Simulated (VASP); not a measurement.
# Magnetic order in a calculation of Er

Er (space group P6₃/mmc, No. 194). Collinear spins, LDA in VASP. Red arrows stand for moments up, blue ones for moments down; the arrows' direction in space is only a way to draw them. Thin lines mark a cell that repeats in the calculation.

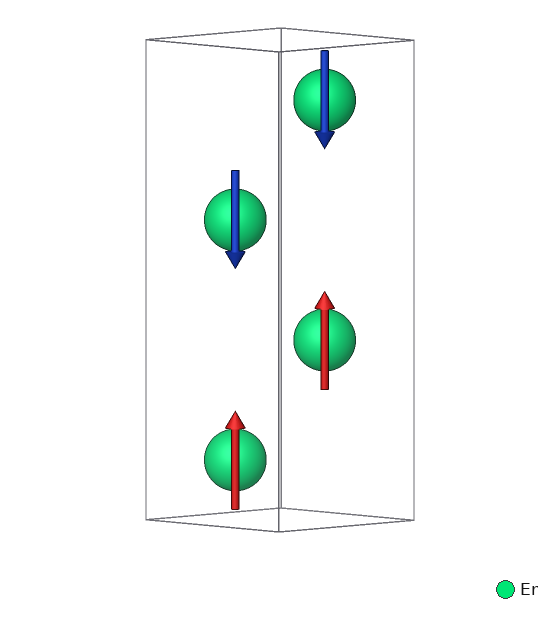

The Er atoms carry 2.35 μB each, as VASP attributes them to the atoms. Counted once each, as many moments point up as down, so the order is antiferromagnetic. Seen from any one Er atom, of the 6 Er at 3.47 Å, 3 are parallel and 3 antiparallel; all six Er at 3.56 Å are parallel; of the 6 Er at 4.97 Å, 3 are parallel and 3 antiparallel. Whether this order is the lowest in energy takes runs of other orders to tell.

Measured cost: 5.2 min on 1 MPI rank of Intel Xeon 6975P-C (Granite Rapids), shared host (VASP, SCF, LDA, spin-polarised, Er, 4 atoms, k-mesh 6×6×2, cutoff 420 eV).
